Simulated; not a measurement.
## Geometry relaxation of Mg4O (part 1 of 2)

The run: geometry relaxation of Mg4O (slab, 5 atoms in the cell). Method and program: DFT PBEsol, scalar-relativistic, plane waves, PAW, no spin polarisation.

The structure derives from an entry of the Crystallography Open Database. The input holds or restrains some coordinates. Forces given for the steps count only the free coordinates.

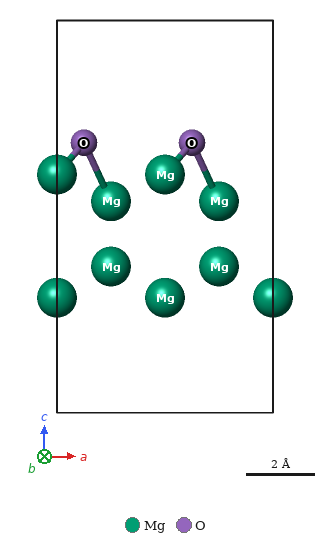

**Figure 1.** The structure as given in the input (ball-and-stick view of the 2 × 1 repeat of the cell, with the vacuum cut short, along the b axis). An atom can appear more than once, as a periodic image.

## The input
```yaml
crystal:
  lattice:
    - [3.1881999939, 0.0, 0.0]
    - [0.0, 5.1084658709, 0.0]
    - [0.0, 0.0, 19.1358427726]
  atoms:
    - { symbol: Mg, position: [0.0, 0.75, 0.2090318178] }
    - { symbol: Mg, position: [0.5, 0.25, 0.2571276385] }
    - { symbol: Mg, position: [0.5, 0.75, 0.3576109084] }
    - { symbol: Mg, position: [0.0, 0.25, 0.3990335238] }
    - { symbol: O, position: [0.25, 0.5, 0.448156001] }
basis:
  ecutwfc: 420
kpoints:
  mp_grid: { grid: [8, 5, 1] }
hamiltonian:
  xc: pbesol
scf:
  occupations: { method: gaussian, width: 0.1 }
output:
  forces: true
  eigenvalues: true
  write_density: true
  write_potential: true
  elf: true
  volumetric_format: npy
relax:
  adjacent_minimum: "off"
  f_tol: 0.025
  max_steps: 16
  constraints: [{ sites: [0, 1, 2, 3] }, { sites: [4], fix: xy }]
efield:
  axis: 3
  dipole_correction: true
  ramp_width: 0.04
```

Launch command:
```bash
dft run input.yaml --threads 1 --pin off --max-ram 3072MiB --backend cpu --events-out ev --progress --plain --runs-dir out
```

## The program's output
```
Engine: dft, x86_64-unknown-linux-gnu
Pseudopotentials: kind: paw
Pseudopotential: Mg, paw, valence charge 10, recommended cutoff 420 eV (normal), Mg.paw
Pseudopotential: O, paw, valence charge 6, recommended cutoff 420 eV (normal), O.paw
Functional definition: PBEsol
  exchange = pbesol_x
  correlation = pbesol_c
Crystal: 5 atoms, lattice volume = 311.662 Å³
Basis set: ecut = 420 eV, 6081 PW (Γ), exchange–correlation on 48×72×256 points (8 copies of the dense FFT grid, shifted against one another)
Bands: 28, of which v1, the nominal top of the filled ones, is band 23 counted from 1 (22 counted from 0)
Symmetry: 1 space group operations
Space group: P1 (ITA 1), of the structure as read, at distance tolerance 6.8e-5 Å
k-points: 21 of 40 (time reversal used)
Non-local potential: Mg, projectors of the file, l = 0: 3, l = 1: 2, l = 2: 1
Non-local potential: O, projectors of the file, l = 0: 2, l = 1: 2, l = 2: 1
PAW form: soft (Blöchl's): semilocal exchange-correlation on the pseudo side does not see the compensation charge
PAW frozen core: Mg, regenerated for the run's functional, and the local potential with it (the file was generated under x = pbe(κ = 0.804, μ = 0.2195149727645171), c = pbe(β = 0.06672455060314922))
PAW frozen core: O, regenerated for the run's functional, and the local potential with it (the file was generated under x = pbe(κ = 0.804, μ = 0.2195149727645171), c = pbe(β = 0.06672455060314922))
PAW one-centre angular grid: Mg, 110 points (default); XC on 64 Gauss nodes
PAW one-centre angular grid: O, 110 points (default); XC on 64 Gauss nodes
Initial density: superposition of atomic densities (neutral atoms: chi_scale 0, normalization atom), corrected by the library's trained network
Initial wavefunctions: pseudopotential atomic-orbital guess
Functional: x = pbesol(κ = 0.804, μ = 0.12345679012345678), c = pbesol(β = 0.046)
SCF iter   1: F=—  HF=-8207.027649 eV  |F-HF|=—  |Δ(HF+E_count)|=         —  Δρ=4.29e-3  dr2=6.42e-2  ethr=1.77e-3  p=-0.269 e·Å  D=-1.56e-1 V/Å  ΔV_dip=2.99 eV  dr2_dipole=5.22e-3  V_vac-E_F(+/−)=6.53/3.55 eV  ⟨swp⟩=11.3  Hψ=3395  notcnv=0
efield: sawtooth ramp at fractional position 0.8086 (placed from the atoms, in the widest stretch of the axis that holds none; the zero of the levels goes with the place), width 0.0400; the density the first Hamiltonian is built on has a dipole p = -0.269 e·Å; the dipole correction subtracts the counter field D = -1.56e-1 V/Å, which shifts the + side's vacuum level by +2.99 eV against the − side's; the planar-averaged density in the ramp window peaks in size at 3.8e-5 e/Å³
preconditioner: auto → LDOS  [metal: Δε(μ)=0.073 eV  Ē_g=4.375 eV  σ=0.100 eV  W_gap=0.37  n_scr=32 (ndim 8)  ℏωp=7.3 eV  f_vac=0.604  D(μ)=3.26/eV (n_scr^D=14)  β→1.0]
SCF iter   2: F=—  HF=-8207.020356 eV  |F-HF|=—  |Δ(HF+E_count)|=   7.29e-3  Δρ=1.23e-3  dr2=1.05e-2  ethr=1.39e-4  p=-0.278 e·Å  D=-1.61e-1 V/Å  ΔV_dip=3.09 eV  dr2_dipole=1.87e-3  V_vac-E_F(+/−)=6.68/3.59 eV  ⟨swp⟩=3.0  Hψ=1296  notcnv=0  defer=8
SCF iter   3: F=—  HF=-8207.019862 eV  |F-HF|=—  |Δ(HF+E_count)|=   4.95e-4  Δρ=7.86e-4  dr2=2.64e-3  ethr=2.28e-5  p=-0.274 e·Å  D=-1.59e-1 V/Å  ΔV_dip=3.05 eV  dr2_dipole=3.42e-4  V_vac-E_F(+/−)=6.63/3.58 eV  ⟨swp⟩=3.0  Hψ=1107  notcnv=0  defer=8
SCF iter   4: F=—  HF=-8207.019739 eV  |F-HF|=—  |Δ(HF+E_count)|=   1.23e-4  Δρ=1.43e-4  dr2=6.33e-5  ethr=5.75e-6  p=-0.274 e·Å  D=-1.59e-1 V/Å  ΔV_dip=3.04 eV  dr2_dipole=9.01e-8  V_vac-E_F(+/−)=6.63/3.58 eV  ⟨swp⟩=2.0  Hψ=702  notcnv=0  defer=8
iter 5 did not close the SCF: its close was put off for the readings that it lacked (scf_convergence_deferred on its scf_iter line)
SCF iter   5: F=-8207.019765 eV  HF=-8207.019773 eV  |F-HF|=7.65e-6  |Δ(HF+E_count)|=   3.37e-5  Δρ=4.92e-5  dr2=1.13e-5  ethr=1.38e-7  p=-0.273 e·Å  D=-1.59e-1 V/Å  ΔV_dip=3.04 eV  dr2_dipole=1.56e-7  V_vac-E_F(+/−)=6.62/3.58 eV  ⟨swp⟩=2.7  Hψ=758  notcnv=0  defer=8
SCF iter   6: F=-8207.019773 eV  HF=-8207.019773 eV  |F-HF|=3.14e-7  |Δ(HF+E_count)|=   3.92e-7  Δρ=1.12e-5  dr2=8.73e-7  ethr=2.46e-8  p=-0.273 e·Å  D=-1.59e-1 V/Å  ΔV_dip=3.04 eV  dr2_dipole=6.37e-10  V_vac-E_F(+/−)=6.62/3.58 eV  ⟨swp⟩=14.8  Hψ=4861  notcnv=0
SCF 1 converged in 6 iterations: F = -8207.019773 eV  dr2 = 8.73e-7
  greatest PAW one-centre occupation: 1.000 electrons in one spin orbital (limit 2), on the Mg atom at site 3 (counted from 0), in its partial waves of l = 0
relax step   1: F+E_penalty+E_count = -8207.01977288 eV  Δ(F+E_penalty+E_count) = +0.000e0 eV  max|allowed force component| = 1.849e0 eV/Å  Δτ_max = 0.0000 Å  (6 SCF iters, dr2 threshold 1.56e-5 eV, accepted)
Initial density: handed on by an earlier stage of this run
Initial wavefunctions: those handed on with the density
iter 1 solved again at ethr=2.06e-4 eV; its pass at ethr=3.10e-3 eV (dr2=9.48e-2 eV) is discarded
SCF iter   1: F=—  HF=-8207.206277 eV  |F-HF|=—  |Δ(HF+E_count)|=         —  Δρ=5.47e-3  dr2=9.57e-2  ethr=2.06e-4  p=-0.273 e·Å  D=-1.59e-1 V/Å  ΔV_dip=3.04 eV  dr2_dipole=2.43e-4  V_vac-E_F(+/−)=6.64/3.60 eV  ⟨swp⟩=1.1  Hψ=1995  notcnv=0  defer=8
efield: sawtooth ramp at fractional position 0.8086 (handed on by an earlier solve), width 0.0400; the density the first Hamiltonian is built on has a dipole p = -0.273 e·Å; the dipole correction subtracts the counter field D = -1.59e-1 V/Å, which shifts the + side's vacuum level by +3.04 eV against the − side's; the planar-averaged density in the ramp window peaks in size at 2.3e-6 e/Å³
preconditioner: auto → LDOS  [metal: Δε(μ)=0.058 eV  Ē_g=4.575 eV  σ=0.100 eV  W_gap=0.30  n_scr=32 (ndim 8)  ℏωp=7.3 eV  f_vac=0.609  D(μ)=3.18/eV (n_scr^D=14)  β→1.0]
SCF iter   2: F=—  HF=-8207.179648 eV  |F-HF|=—  |Δ(HF+E_count)|=   2.66e-2  Δρ=1.94e-3  dr2=1.03e-2  ethr=2.06e-4  p=-0.232 e·Å  D=-1.35e-1 V/Å  ΔV_dip=2.58 eV  dr2_dipole=8.67e-4  V_vac-E_F(+/−)=6.16/3.58 eV  ⟨swp⟩=2.3  Hψ=827  notcnv=0  defer=8
SCF iter   3: F=—  HF=-8207.179514 eV  |F-HF|=—  |Δ(HF+E_count)|=   1.34e-4  Δρ=4.30e-4  dr2=1.15e-3  ethr=2.24e-5  p=-0.240 e·Å  D=-1.40e-1 V/Å  ΔV_dip=2.67 eV  dr2_dipole=1.68e-4  V_vac-E_F(+/−)=6.26/3.59 eV  ⟨swp⟩=2.1  Hψ=777  notcnv=0  defer=8
SCF iter   4: F=—  HF=-8207.179513 eV  |F-HF|=—  |Δ(HF+E_count)|=   1.83e-6  Δρ=1.47e-4  dr2=1.69e-4  ethr=2.51e-6  p=-0.239 e·Å  D=-1.39e-1 V/Å  ΔV_dip=2.66 eV  dr2_dipole=3.99e-5  V_vac-E_F(+/−)=6.24/3.58 eV  ⟨swp⟩=2.0  Hψ=735  notcnv=0  defer=8
SCF iter   5: F=-8207.179508 eV  HF=-8207.179514 eV  |F-HF|=5.23e-6  |Δ(HF+E_count)|=   1.08e-6  Δρ=3.12e-5  dr2=7.88e-6  ethr=2.17e-7  p=-0.240 e·Å  D=-1.39e-1 V/Å  ΔV_dip=2.66 eV  dr2_dipole=1.95e-6  V_vac-E_F(+/−)=6.25/3.58 eV  ⟨swp⟩=16.4  Hψ=5052  notcnv=0
SCF 2 converged in 5 iterations: F = -8207.179508 eV  dr2 = 7.88e-6
  greatest PAW one-centre occupation: 1.000 electrons in one spin orbital (limit 2), on the Mg atom at site 3 (counted from 0), in its partial waves of l = 1
relax step   2: F+E_penalty+E_count = -8207.17950841 eV  Δ(F+E_penalty+E_count) = -1.597e-1 eV  max|allowed force component| = 1.149e0 eV/Å  Δτ_max = 0.1062 Å  (5 SCF iters, dr2 threshold 1.00e-4 eV, accepted)
iter 1 solved again at ethr=4.45e-4 eV; its pass at ethr=3.10e-3 eV (dr2=2.05e-1 eV) is discarded
SCF iter   1: F=—  HF=-8207.342294 eV  |F-HF|=—  |Δ(HF+E_count)|=         —  Δρ=7.91e-3  dr2=2.09e-1  ethr=4.45e-4  p=-0.240 e·Å  D=-1.39e-1 V/Å  ΔV_dip=2.66 eV  dr2_dipole=6.15e-4  V_vac-E_F(+/−)=6.26/3.60 eV  ⟨swp⟩=1.3  Hψ=2190  notcnv=0  defer=8
efield: sawtooth ramp at fractional position 0.8086 (handed on by an earlier solve), width 0.0400; the density the first Hamiltonian is built on has a dipole p = -0.240 e·Å; the dipole correction subtracts the counter field D = -1.39e-1 V/Å, which shifts the + side's vacuum level by +2.66 eV against the − side's; the planar-averaged density in the ramp window peaks in size at 2.1e-6 e/Å³
preconditioner: auto → LDOS  [metal: Δε(μ)=0.035 eV  Ē_g=4.789 eV  σ=0.100 eV  W_gap=0.19  n_scr=32 (ndim 8)  ℏωp=7.3 eV  f_vac=0.612  D(μ)=3.57/eV (n_scr^D=18)  β→1.0]
SCF iter   2: F=—  HF=-8207.276820 eV  |F-HF|=—  |Δ(HF+E_count)|=   6.55e-2  Δρ=2.87e-3  dr2=2.71e-2  ethr=4.45e-4  p=-0.173 e·Å  D=-1.00e-1 V/Å  ΔV_dip=1.92 eV  dr2_dipole=2.01e-3  V_vac-E_F(+/−)=5.51/3.59 eV  ⟨swp⟩=2.4  Hψ=833  notcnv=0  defer=8
SCF iter   3: F=—  HF=-8207.274362 eV  |F-HF|=—  |Δ(HF+E_count)|=   2.46e-3  Δρ=6.13e-4  dr2=2.15e-3  ethr=5.89e-5  p=-0.184 e·Å  D=-1.07e-1 V/Å  ΔV_dip=2.05 eV  dr2_dipole=2.31e-4  V_vac-E_F(+/−)=5.64/3.60 eV  ⟨swp⟩=2.0  Hψ=822  notcnv=0  defer=8
SCF iter   4: F=—  HF=-8207.274418 eV  |F-HF|=—  |Δ(HF+E_count)|=   5.61e-5  Δρ=2.48e-4  dr2=4.70e-4  ethr=4.68e-6  p=-0.182 e·Å  D=-1.05e-1 V/Å  ΔV_dip=2.02 eV  dr2_dipole=9.94e-5  V_vac-E_F(+/−)=5.62/3.60 eV  ⟨swp⟩=2.0  Hψ=752  notcnv=0  defer=8
SCF iter   5: F=-8207.274373 eV  HF=-8207.274411 eV  |F-HF|=3.88e-5  |Δ(HF+E_count)|=   6.99e-6  Δρ=5.16e-5  dr2=4.15e-5  ethr=1.79e-7  p=-0.181 e·Å  D=-1.05e-1 V/Å  ΔV_dip=2.02 eV  dr2_dipole=1.39e-5  V_vac-E_F(+/−)=5.61/3.60 eV  ⟨swp⟩=17.0  Hψ=5143  notcnv=0
SCF 3 converged in 5 iterations: F = -8207.274373 eV  dr2 = 4.15e-5
relax step   3: F+E_penalty+E_count = -8207.27437266 eV  Δ(F+E_penalty+E_count) = -9.486e-2 eV  max|allowed force component| = 2.161e-2 eV/Å  Δτ_max = 0.1629 Å  (5 SCF iters, dr2 threshold 8.25e-5 eV, accepted)
iter 1 solved again at ethr=9.03e-8 eV; its pass at ethr=3.10e-3 eV (dr2=4.15e-5 eV) is discarded
SCF iter   1: F=—  HF=-8207.274409 eV  |F-HF|=—  |Δ(HF+E_count)|=         —  Δρ=5.16e-5  dr2=4.15e-5  ethr=9.03e-8  p=-0.181 e·Å  D=-1.05e-1 V/Å  ΔV_dip=2.02 eV  dr2_dipole=1.39e-5  V_vac-E_F(+/−)=5.61/3.60 eV  ⟨swp⟩=1.0  Hψ=1680  notcnv=0
efield: sawtooth ramp at fractional position 0.8086 (handed on by an earlier solve), width 0.0400; the density the first Hamiltonian is built on has a dipole p = -0.181 e·Å; the dipole correction subtracts the counter field D = -1.05e-1 V/Å, which shifts the + side's vacuum level by +2.02 eV against the − side's; the planar-averaged density in the ramp window peaks in size at 2.0e-6 e/Å³
preconditioner: auto → LDOS  [metal: Δε(μ)=0.051 eV  Ē_g=4.724 eV  σ=0.100 eV  W_gap=0.27  n_scr=32 (ndim 8)  ℏωp=7.3 eV  f_vac=0.613  D(μ)=3.93/eV (n_scr^D=18)  β→1.0]
SCF iter   2: F=—  HF=-8207.274417 eV  |F-HF|=—  |Δ(HF+E_count)|=   8.18e-6  Δρ=4.95e-5  dr2=1.56e-5  ethr=9.03e-8  p=-0.182 e·Å  D=-1.06e-1 V/Å  ΔV_dip=2.02 eV  dr2_dipole=3.94e-6  V_vac-E_F(+/−)=5.62/3.60 eV  ⟨swp⟩=2.0  Hψ=719  notcnv=0
SCF iter   3: F=—  HF=-8207.274416 eV  |F-HF|=—  |Δ(HF+E_count)|=   1.63e-6  Δρ=1.70e-5  dr2=3.68e-6  ethr=3.39e-8  p=-0.182 e·Å  D=-1.06e-1 V/Å  ΔV_dip=2.02 eV  dr2_dipole=1.14e-6  V_vac-E_F(+/−)=5.62/3.60 eV  ⟨swp⟩=2.0  Hψ=712  notcnv=0
SCF iter   4: F=-8207.274417 eV  HF=-8207.274417 eV  |F-HF|=1.33e-7  |Δ(HF+E_count)|=   1.29e-6  Δρ=3.18e-6  dr2=4.27e-8  ethr=2.17e-10  p=-0.182 e·Å  D=-1.06e-1 V/Å  ΔV_dip=2.02 eV  dr2_dipole=7.53e-9  V_vac-E_F(+/−)=5.62/3.60 eV  ⟨swp⟩=11.8  Hψ=4268  notcnv=0
SCF 4 converged in 4 iterations: F = -8207.274417 eV  dr2 = 4.27e-8
relax step   4: F+E_penalty+E_count = -8207.27441722 eV  Δ(F+E_penalty+E_count) = -4.456e-5 eV  max|allowed force component| = 2.089e-2 eV/Å  Δτ_max = 0.0000 Å  (4 SCF iters, accepted)
```

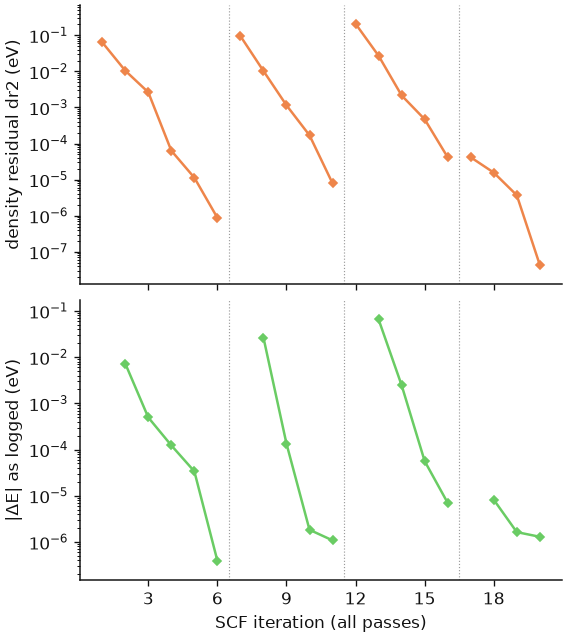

**Figure 2.** Convergence of the self-consistent field: density residual dr2 and size of the energy change against the SCF iteration. The dotted lines part the SCF passes of the relaxation: geometry steps, rejected trials and re-solves on a re-selected basis. The passes take 6, 5, 5 and 4 iterations.

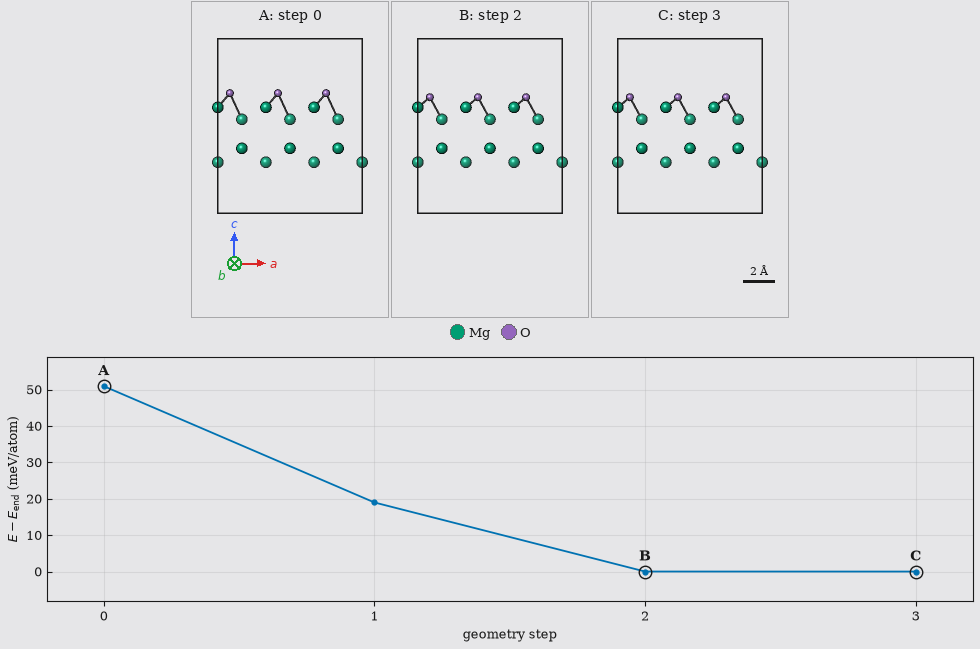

**Figure 3.** Frames of the restrained relaxation (ball-and-stick view of the 3 × 1 repeat of the cell, with the vacuum cut short, along the b axis) above the curves, on which the letters mark them (the first geometry is step 0 here and step 1 in the log).

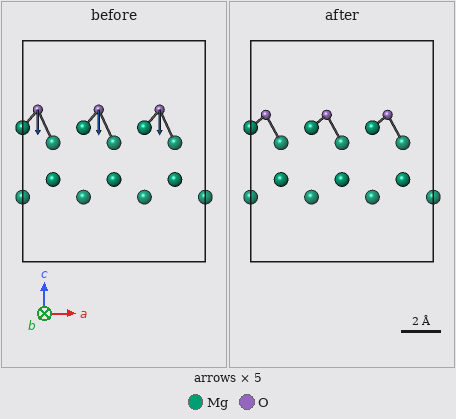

**Figure 4.** Before (left) and after (right) the restrained relaxation, at one scale (ball-and-stick view of the 3 × 1 repeat of the cell, with the vacuum cut short, along the b axis). The blue arrows give the displacements, magnified 5 times. After 3 geometry steps the energy has fallen by 50.9 meV per atom. The largest force component goes from 1.8 to 0.021 eV/Å. The largest move is that of O5, 0.27 Å. Mg stays in place. The cell stays as it was. Among the contacts that change: Mg3–O5 2.295 → 2.100 Å, Mg4–O5 1.775 → 1.648 Å. Among the angles that change: Mg3–O5–Mg4 99.0° → 111.8°. (Atoms are counted from 1 in the order of the input.)

The PBEsol relaxation behind this (5 atoms in its input) took 30 s of wall time on one thread of Intel Xeon 6975P-C (Granite Rapids), with a peak memory of 0.53 GiB. The host was shared, so the time is rough. The program was a development build.
